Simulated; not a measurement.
# Single-point calculation of NaF (part 1 of 2)

The run: single-point calculation of NaF (slab, 10 atoms in the cell). Method and program: DFT PBE, scalar-relativistic, plane waves, PAW, no spin polarisation.

The structure derives from an entry of the Crystallography Open Database. It belongs to a series of runs on one base structure; here: clean surface. Figures and captions count atoms from 1; the log counts them from 0 in places.

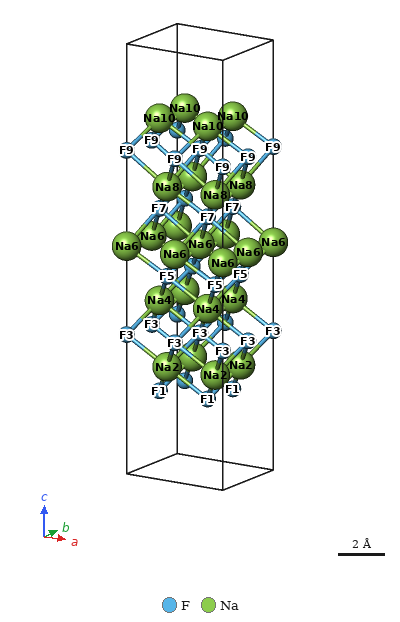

The structure (ball-and-stick view of the 2 × 2 repeat of the cell, with the vacuum cut short, seen slightly off an axis; atoms are numbered from 1 in the order of the input). An atom can appear more than once, as a periodic image. Near neighbours in the periodic cell (some may lie outside the picture): F has 3 Na at 2.32 Å; Na has 6 F at 2.27 to 2.43 Å; F has 6 Na at 2.27 to 2.43 Å; Na has 3 F at 2.28 Å.

## Input
```yaml
crystal:
  lattice:
    - [3.28564237, 0.0, 0.0]
    - [-1.64282118, 2.84544976, 0.0]
    - [0.0, 0.0, 32.072220634]
  atoms:
    - { symbol: F, position: [0.3333333328, 0.6666666667, 0.3117963085] }
    - { symbol: Na, position: [0.6666666661, 0.3333333328, 0.3536193521] }
    - { symbol: F, position: [0.0, 0.0, 0.3954423957] }
    - { symbol: Na, position: [0.3333333328, 0.6666666667, 0.4372654393] }
    - { symbol: F, position: [0.6666666661, 0.3333333328, 0.4790884829] }
    - { symbol: Na, position: [0.0, 0.0, 0.5181816944] }
    - { symbol: F, position: [0.3333333328, 0.6666666667, 0.5648669806] }
    - { symbol: Na, position: [0.6666666661, 0.3333333328, 0.6036528719] }
    - { symbol: F, position: [0.0, 0.0, 0.6509852467] }
    - { symbol: Na, position: [0.3333333328, 0.6666666667, 0.6901984055] }
basis:
  ecutwfc: 600.0
  fft_grid_basis: typed
kpoints:
  mp_grid: { grid: [21, 21, 1] }
hamiltonian:
  xc: pbe
  pseudopotentials: { kind: paw }
scf:
  occupations: { method: gaussian, width: 0.05 }
output:
  forces: true
  eigenvalues: true
  band_densities:
    - { e_range: [-2.0, -1.0] }
    - { e_range: [-1.0, -0.5] }
    - { e_range: [-0.5, -0.25] }
    - { e_range: [-0.25, 0.0] }
    - { e_range: [0.0, 0.25] }
    - { e_range: [0.25, 0.5] }
    - { e_range: [0.5, 1.0] }
    - { e_range: [1.0, 1.5] }
  band_residual_tolerance: 1.0e-05
  write_potential: true
  elf: true
  write_density: true
  volumetric_format: npy
efield:
  axis: 3
  dipole_correction: true
  ramp_width: 0.04
checkpoint:
  read: start.run
  write: ck
  compress: false
  write_wavefunctions: false
  write_every: 100000
```

Launched with:
```bash
dft run input.yaml --threads 1 --pin off --max-ram 2211MiB --backend cpu --events-out ev --progress --plain --runs-dir out
```

## Output
```
Engine: dft, aarch64-unknown-linux-gnu
Pseudopotentials: kind: paw
Pseudopotential: F, paw, valence charge 7, recommended cutoff 420 eV (normal), F.paw
Pseudopotential: Na, paw, valence charge 9, recommended cutoff 420 eV (normal), Na.paw
Functional definition: PBE
  parameter kappa = 0.804
  parameter beta = 0.06672455060314922
  exchange = pbe_x(kappa = kappa, mu = beta*pi^2/3)
  correlation = pbe_c(beta = beta)
Crystal: 10 atoms, lattice volume = 299.847 Å³
Basis set: ecut = 600 eV, 10125 PW (Γ), exchange–correlation on 54×54×540 points (8 copies of the dense FFT grid, shifted against one another)
Bands: 50, of which v1, the nominal top of the filled ones, is band 40 counted from 1 (39 counted from 0)
Symmetry: 6 space group operations
Space group: P3m1 (ITA 156), of the structure as read, at distance tolerance 6.7e-5 Å
k-points: 48 of 441 (time reversal used)
Non-local potential: F, projectors of the file, l = 0: 2, l = 1: 2, l = 2: 1
Non-local potential: Na, projectors of the file, l = 0: 3, l = 1: 2, l = 2: 1
PAW form: soft (Blöchl's): semilocal exchange-correlation on the pseudo side does not see the compensation charge
PAW one-centre angular grid: F, 110 points (default); XC on 64 Gauss nodes
PAW one-centre angular grid: Na, 110 points (default); XC on 64 Gauss nodes
Initial density: read from a saved state, or passed on in memory by an earlier SCF of this step, an earlier step, the calling program or the single point that the run made first
Stability of the state it starts from, as read at its close in the unpolarized treatment: not read negative (Ritz values of 1 − χ₀K, real part plus size of imaginary part, from 1.0 to 1.1, by its mixing steps under the symmetry group of the SCF that read it)
Initial wavefunctions: pseudopotential atomic-orbital guess
Functional: x = pbe(κ = 0.804, μ = 0.2195149727645171), c = pbe(β = 0.06672455060314922)
iter 1 solved again at ethr=1.72e-4 eV; its pass at ethr=3.10e-3 eV (dr2=1.38e-1 eV) is discarded
SCF iter   1: F=—  HF=-11483.614421 eV  |F-HF|=—  |Δ(HF+E_count)|=         —  Δρ=2.00e-3  dr2=1.37e-1  ethr=1.72e-4  p=0.374 e·Å  D=2.26e-1 V/Å  ΔV_dip=-7.24 eV  dr2_dipole=9.98e-2  V_vac-E_F(+/−)=3.64/10.88 eV  ⟨swp⟩=4.0  Hψ=16039  notcnv=0
efield: sawtooth ramp at fractional position 0.9800 (handed on by an earlier solve), width 0.0400; the density the first Hamiltonian is built on has a dipole p = 0.374 e·Å; the dipole correction subtracts the counter field D = 2.26e-1 V/Å, which shifts the + side's vacuum level by -7.24 eV against the − side's; the planar-averaged density in the ramp window peaks in size at 3.5e-6 e/Å³
preconditioner: auto → LDOS  [metal: Δε(μ)=0.008 eV  Ē_g=20.750 eV  σ=0.050 eV  W_gap=0.10  n_scr=22 (ndim 8)  ℏωp=17.9 eV  f_vac=0.536  D(μ)=6.41/eV (n_scr^D=20)  β→1.0]
SCF iter   2: F=—  HF=-11483.612706 eV  |F-HF|=—  |Δ(HF+E_count)|=   1.71e-3  Δρ=3.03e-3  dr2=3.34e-1  ethr=1.72e-4  p=0.390 e·Å  D=2.35e-1 V/Å  ΔV_dip=-7.55 eV  dr2_dipole=2.44e-1  V_vac-E_F(+/−)=3.35/10.90 eV  ⟨swp⟩=3.1  Hψ=3635  notcnv=0  defer=18  recentre
SCF iter   3: F=—  HF=-11483.609834 eV  |F-HF|=—  |Δ(HF+E_count)|=   2.87e-3  Δρ=1.07e-3  dr2=3.88e-2  ethr=1.72e-4  p=0.380 e·Å  D=2.29e-1 V/Å  ΔV_dip=-7.36 eV  dr2_dipole=2.82e-2  V_vac-E_F(+/−)=3.53/10.88 eV  ⟨swp⟩=2.0  Hψ=3043  notcnv=0  defer=135
SCF iter   4: F=—  HF=-11483.608923 eV  |F-HF|=—  |Δ(HF+E_count)|=   9.12e-4  Δρ=5.92e-5  dr2=3.89e-5  ethr=4.86e-5  p=0.383 e·Å  D=2.31e-1 V/Å  ΔV_dip=-7.42 eV  dr2_dipole=2.42e-5  V_vac-E_F(+/−)=3.47/10.89 eV  ⟨swp⟩=1.3  Hψ=2274  notcnv=0  defer=135
SCF iter   5: F=—  HF=-11483.608952 eV  |F-HF|=—  |Δ(HF+E_count)|=   2.92e-5  Δρ=1.28e-4  dr2=4.44e-4  ethr=4.86e-8  p=0.383 e·Å  D=2.31e-1 V/Å  ΔV_dip=-7.42 eV  dr2_dipole=3.18e-4  V_vac-E_F(+/−)=3.47/10.89 eV  ⟨swp⟩=2.1  Hψ=3477  notcnv=0  defer=184
SCF iter   6: F=—  HF=-11483.608963 eV  |F-HF|=—  |Δ(HF+E_count)|=   1.14e-5  Δρ=1.69e-4  dr2=1.09e-3  ethr=4.86e-8  p=0.384 e·Å  D=2.32e-1 V/Å  ΔV_dip=-7.43 eV  dr2_dipole=7.98e-4  V_vac-E_F(+/−)=3.46/10.89 eV  ⟨swp⟩=1.1  Hψ=2228  notcnv=0  defer=185  recentre
SCF iter   7: F=—  HF=-11483.608951 eV  |F-HF|=—  |Δ(HF+E_count)|=   1.23e-5  Δρ=7.90e-5  dr2=1.77e-4  ethr=4.86e-8  p=0.383 e·Å  D=2.31e-1 V/Å  ΔV_dip=-7.42 eV  dr2_dipole=1.27e-4  V_vac-E_F(+/−)=3.47/10.89 eV  ⟨swp⟩=1.0  Hψ=2236  notcnv=0  defer=186
SCF iter   8: F=—  HF=-11483.608949 eV  |F-HF|=—  |Δ(HF+E_count)|=   1.32e-6  Δρ=1.00e-5  dr2=1.22e-6  ethr=4.86e-8  p=0.383 e·Å  D=2.31e-1 V/Å  ΔV_dip=-7.42 eV  dr2_dipole=8.70e-7  V_vac-E_F(+/−)=3.47/10.89 eV  ⟨swp⟩=1.0  Hψ=2206  notcnv=0  defer=186
SCF iter   9: F=—  HF=-11483.608950 eV  |F-HF|=—  |Δ(HF+E_count)|=   1.41e-7  Δρ=9.16e-6  dr2=2.93e-6  ethr=1.53e-9  p=0.383 e·Å  D=2.31e-1 V/Å  ΔV_dip=-7.42 eV  dr2_dipole=2.11e-6  V_vac-E_F(+/−)=3.47/10.89 eV  ⟨swp⟩=1.9  Hψ=2345  notcnv=0  defer=186
SCF iter  10: F=—  HF=-11483.608950 eV  |F-HF|=—  |Δ(HF+E_count)|=   1.73e-8  Δρ=4.15e-6  dr2=6.18e-7  ethr=1.53e-9  p=0.383 e·Å  D=2.31e-1 V/Å  ΔV_dip=-7.42 eV  dr2_dipole=4.53e-7  V_vac-E_F(+/−)=3.47/10.89 eV  ⟨swp⟩=1.0  Hψ=2210  notcnv=0  defer=186
SCF iter  11: F=-11483.608950 eV  HF=-11483.608950 eV  |F-HF|=1.07e-7  |Δ(HF+E_count)|=   3.50e-9  Δρ=1.30e-6  dr2=6.30e-8  ethr=1.25e-10  p=0.383 e·Å  D=2.31e-1 V/Å  ΔV_dip=-7.42 eV  dr2_dipole=4.60e-8  V_vac-E_F(+/−)=3.47/10.89 eV  ⟨swp⟩=25.9  Hψ=21527  notcnv=0
SCF 1 converged in 11 iterations: F = -11483.608950 eV  dr2 = 6.30e-8
  greatest PAW one-centre occupation: 0.999 electrons in one spin orbital (limit 2), on the Na atom at site 9 (counted from 0), in its partial waves of l = 0
```

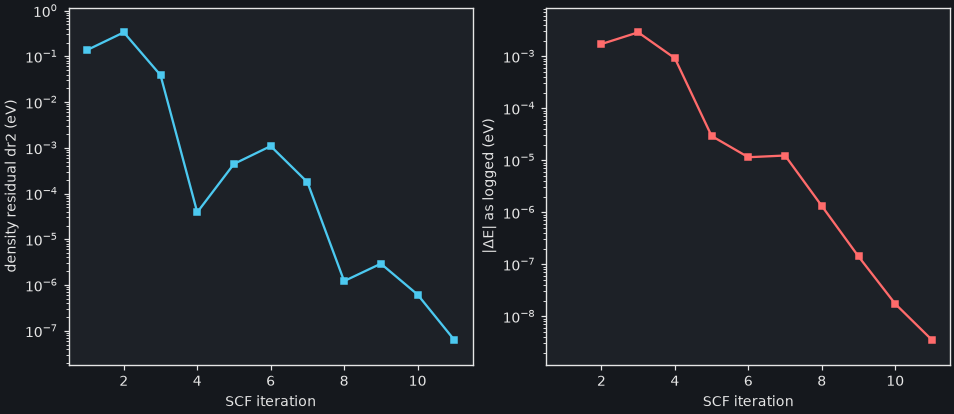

Convergence of the self-consistent field: density residual dr2 and size of the energy change against the SCF iteration. The residual falls unevenly and jumps up by a factor of two or more 4 times on the way down.

```
WARN: The input density's exchange-correlation potential varies sharply where the density is thin. Do not read a vacuum level from v_tot or v_xc, or from such a field of the output density. On a cell that repeats whose density bears no net charge and no dipole along the vacuum's axis use v_es (v_loc + v_h of the components); under efield.dipole_correction with no amplitude use v_es + v_field, which holds any external_charges[].barrier, or the levels of the report's work_function block, which leave it out; under a non-zero efield.amplitude the vacuum is tilted and has no level; on a cell that repeats and bears such a dipole with no correction it is tilted too, and efield.dipole_correction with no amplitude gives each side of its ramp a level where efield: is served; in a cell that repeats whose density bears a net charge (total_charge, or a fill off its count) it is curved and has none; of a slab under crystal.periodic whose density bears no net charge use v_es, which has a level on each side, short of where the two are joined; of another it falls or rises all the way out and has none; of a slab beside external_charges read slab_vacuum_level instead, which it has where they leave it neutral. The grid or the basis barely resolves most such structure, and the values can differ between equally converged runs; as a rule a tighter scf.convergence.dr2_threshold does not remove it. Where the density itself ripples (under the LDA too) a higher basis.ecutwfc lessens it. The files hold the spikes' plane waves up to the density's cutoff. Files: v_tot and the like, and their columns of v_z.tsv (output.write_potential); v_xc and the like, and their columns of v_comp_z.tsv (output.write_potential_components); where files of the output density stand in their place, no point of their own thin density is over the threshold below, and this is of outcome.potential() and, of a run that writes arrays (npy), the arrays of these names. Measured: with its Gaussian average of σ = 0.25 Å subtracted twice, the exchange-correlation potential is over 0.1 eV at 1 of the grid points where the equally averaged density (valence and model cores) is under 1e-3 e/Å³, and 0.103 eV at the most among them, at an averaged density of 7.5e-10 e/Å³. See output.write_potential in the manual, Limitations
SCF converged after 11 iterations
Free energy (F): -11483.608950 eV
Harris-Foulkes:  -11483.608950 eV  (|F-HF|=1.07e-7)
Internal energy: -11483.599864 eV  (E = F + TS)
E sigma→0 (E₀):  -11483.604407 eV
Entropy (-TS):   -0.009086 eV (-0.909 meV/atom)
Fermi energy:    -2.313133 eV
Dipole field:    D = 0.231129 V/Å  (p = 0.382995 e·Å, saw-weighted, corrected)
Work function:   Φ+ = 3.4709 eV   Φ− = 10.8838 eV
Levels:          The Fermi level and band energies are counted from a zero that moves with the ramp; work functions are not
--- Per-component energies (eV) ---
  E_band       = -1702.297688
  E_kinetic    = 1640.357021
  E_local      = -119897.909648  (includes V_loc(G=0)·N_el)
  E_nonlocal   = 944.162209
  E_hartree    = 58453.727513
  E_xc         = -598.092198
  E_vxc        = -767.045707  (∫ρ·V_xc dr)
  E_paw        = -2317.435054  (= ΣΔE_a)
  E_vpaw       = -527.625984  (= ΣTr[D̂ρ^β])
  E_aug_tail   = 0.002099  (compensation charges beyond the density's cutoff)
  E_efield     = 0.044261  (sawtooth field / dipole correction)
  E_vefield    = -1.701793  (∫n·V_field dr)
  E_ewald      = 50291.543934
  E_smearing   = -0.009086  (= −TS)
  E_closure    = -0.000000  (closes the sum)
  Σ components = -11483.608950   (vs F -11483.608950, Δ=0.00e0)
```

Timing: the run behind this (10 atoms in its input) needed 5.4 min on one thread of Arm Neoverse N1, with a peak memory of 1.1 GiB. The host was shared, so the time is rough. The program was a development build.
